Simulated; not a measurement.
# GdSi2Os2: which magnetic order is lowest, part 2 of 2

Aim: find out whether GdSi2Os2 carries moments, and which collinear order costs least.

Plane-wave spin-polarised DFT; first run at PBEsol with U = 6 eV on Gd f; each input names its own settings.

So far, largest site moment (μB): step 2 (order 1, typed as ferro +) 7.09; step 3 (order 2, typed as antiferro q=(0,0,1/2) +−) 7.08.

In doubt: couplings from runs with rigid moments are approximate, which bears on exchange couplings and what follows from them.

### 4. Start 3: antiferro q=(0,1/2,0) +− (continued)

Level of this step: PBEsol with U = 6 eV on Gd f; plane-wave spin-polarised DFT, collinear, default PAW files, self-consistent single point.

Site moment by atom:

| atom | site moment (μB) |
| --- | --- |
| Gd1 | 7.08 |
| Gd2 | -7.08 |
| Si3 | 0.00 |
| Si4 | 0.00 |
| Si5 | 0.00 |
| Si6 | 0.00 |
| Os7 | -0.01 |
| Os8 | 0.01 |
| Os9 | 0.01 |
| Os10 | -0.01 |

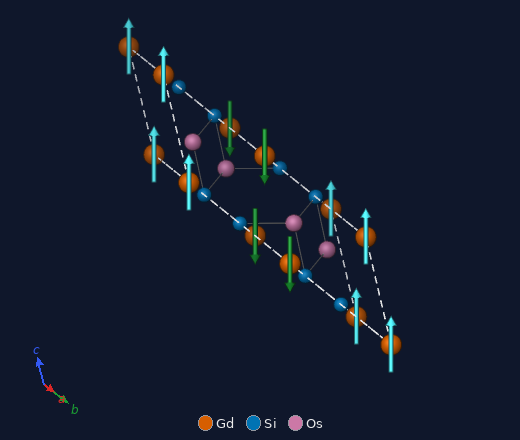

Site moment as arrows, the longest 7.08 μB. Up and down stand for the sign. Arrows give size and sign along the axis of quantisation, drawn up and down the page. The two directions have two colours. Some periodic images of atoms are drawn too.

The run ends antiferromagnetic, with moments up to 7.08 μB, 0.615 meV an atom above the first run in free energy.

### 5. Order 4, typed as antiferro q=(1/2,1/2,1/2) +−

A self-consistent run from these starting moments shows which magnetic state they lead to.

The cell is doubled to 10 atoms to hold this order.

This run holds the same structure in another cell (a 5.663 → 11.327 Å, b 11.327 → 9.660 Å, c 5.663 → 4.182 Å, α 136.7 → 90.0°, β 136.7 → 68.3°, γ 62.9 → 31.5°).

Contents of input.yaml:

```yaml
crystal:
  lattice:
    - [-4.1817383692, 4.1817383692, 9.6601186332]
    - [0.0, 0.0, 9.6601186332]
    - [0.0, 4.1817383692, 0.0]
  atoms:
    - { symbol: Gd, position: [0.0, 0.0, 0.0], spin: 7.0 }
    - { symbol: Gd, position: [0.5, 0.0, 0.0], spin: -7.0 }
    - { symbol: Si, position: [0.0, 0.63106548, 0.0] }
    - { symbol: Si, position: [0.5, 0.63106548, 0.0] }
    - { symbol: Si, position: [0.0, 0.36893452, 0.0] }
    - { symbol: Si, position: [0.5, 0.36893452, 0.0] }
    - { symbol: Os, position: [0.0, 0.25, 0.5] }
    - { symbol: Os, position: [0.5, 0.25, 0.5] }
    - { symbol: Os, position: [0.5, 0.75, 0.5] }
    - { symbol: Os, position: [0.0, 0.75, 0.5] }
magnetization:
  spin_polarized: true
kpoints:
  mp_grid: { grid: [7, 14, 14] }
hamiltonian:
  xc: pbesol
  hubbard:
    sites: [{ species: Gd, l: f, u_eff: 6.0 }]
    projectors: ortho-atomic
scf:
  occupations: { method: fermi_dirac, width: 0.1 }
  lower_state_search: "off"
checkpoint:
  write: ground.run
  compress: false
  write_wavefunctions: false
  write_every: 100000
```

The run is started by

```bash
dft run input.yaml --threads 4 --pin off --max-ram 8192MiB --backend cpu --events-out ev --progress --plain --runs-dir out
```

Numbers of over 12 decimals in the logs are rounded to 6 here.

What it wrote:

```text
[...]
Free energy (F): -65953.011075 eV
[...]
Internal energy: -65952.834746 eV  (E = F + TS)
E sigma→0 (E₀):  -65952.922910 eV
Entropy (-TS):   -0.176329 eV (-17.633 meV/atom)
Fermi energy:    16.359946 eV
[...]
Occupation matrices written to <dir>
[key lines of the parts left out:]
SCF converged after 13 iterations
Magnetization: 0.0000 μB (58.0000 up, 58.0000 down)
```

It took 63 s on 4 threads of Arm Neoverse V1, shared host; peak memory 2.8 GiB.

The run ends antiferromagnetic, with moments up to 7.07 μB, 1.38 meV an atom above the first run in free energy.

### 6. The states side by side

Lowest of the starts tried; no proof of the ground state. Ranking, by row:

```
                 typed order        final state  order kept  energy over the lowest (meV an atom)  energy (meV a magnetic atom)  largest moment (μB)  net moment (μB a cell)  atoms
                     ferro +      ferromagnetic         yes                                     0                             0                7.092                   7.172      5
    antiferro q=(0,1/2,0) +-  antiferromagnetic         yes                                 0.615                         3.077                7.079                       0     10
    antiferro q=(0,0,1/2) +-  antiferromagnetic         yes                                 0.705                         3.526                7.078                       0     10
antiferro q=(1/2,1/2,1/2) +-  antiferromagnetic         yes                                 1.378                         6.891                7.066                       0     10
```

### 7. Against a Heisenberg model

Couplings from a run on the lowest state (rigid moments), the nearest shells, then any above a tenth of the largest J:

```
 pair  distance (Å)  mean J (meV)  range within the shell (meV)
Gd–Gd          4.18        0.0240                             0
Gd–Gd          5.66         0.418                             0
Gd–Gd          5.91       -0.0549                             0
Gd–Gd          8.19        0.0230                             0
Gd–Gd          8.36       -1.4e-4                             0
Gd–Gd          9.35      -0.00791                             0
Gd–Gd          9.66        0.0741                             0
Gd–Gd         10.10       -0.0125                             0
```

With E = −Σ J e·e over ordered pairs, summed pair by pair out to 11.70 Å, the orders cost (meV a magnetic atom):

```csv
typed order,self-consistent,from the couplings
ferro +,0.0,0.0
"antiferro q=(0,1/2,0) +-",3.1,3.3
"antiferro q=(0,0,1/2) +-",3.5,3.5
"antiferro q=(1/2,1/2,1/2) +-",6.9,6.9
```

### 8. Outcome

```yaml
lowest_state_found: ferromagnetic (typed ferro +)
largest_site_moment_in_that_state: 7.09 μB
net_moment_a_cell_in_that_state: 7.17 μB
next_state: antiferromagnetic, 3.08 meV a magnetic atom higher
```

In words: Of the runs that finished, the ferromagnetic state from the start «ferro +» lies lowest, with moments up to 7.09 μB, 3.1 meV a magnetic atom below the next, an antiferromagnetic state. The moments on Gd change by no more than 1 % between the orders, so they keep their size. A coupling run on the lowest state with moments reads a negative rotation (-0.48 meV a cell at q = (0.07, -0.14, 0.14) of its cell, a point of a coarse mesh), so another order, collinear or not, may lie lower; for orders in the ranking the self-consistent energies outweigh this reading. The couplings rank the orders as the self-consistent runs do; the largest miss is 0.257 meV, on an order at 3.08 meV. These are free energies at a smearing of 0.1 eV; extrapolated to zero width the step to the next state is 3.79 meV a magnetic atom.

To bear in mind: Only free energies at a smearing of 0.1 eV are compared; with states at the Fermi level the differences shift at zero width. Only 4 distinct end states were reached, which is no proof of the ground state: further patterns and wavevectors are not in the ranking. The cell is a computed entry of a database, at its computed volume; whether it is the phase that this substance takes at low temperature was not checked, so the results belong to this structure alone. The program's own search for lower states was off in the run that this rests on. The 4f shell is half filled, so it carries no orbital moment to first order.

[Logs and program files are shortened in this print: banners, set-up blocks, solver, clock and traceback lines can be left out without a mark of their own.]

[Logs are printed without paths, hosts, clocks, repeated set-up lines and the standing remarks that a program may print on its own settings, such as how far it seeks lower states.]

[Hosts, paths, dates, database ids (printed as entryN), source tags and the programs' standing remarks are cut or masked in the printed files.]

[Where a cell is said to come from a database of computed structures, the database is the Materials Project.]
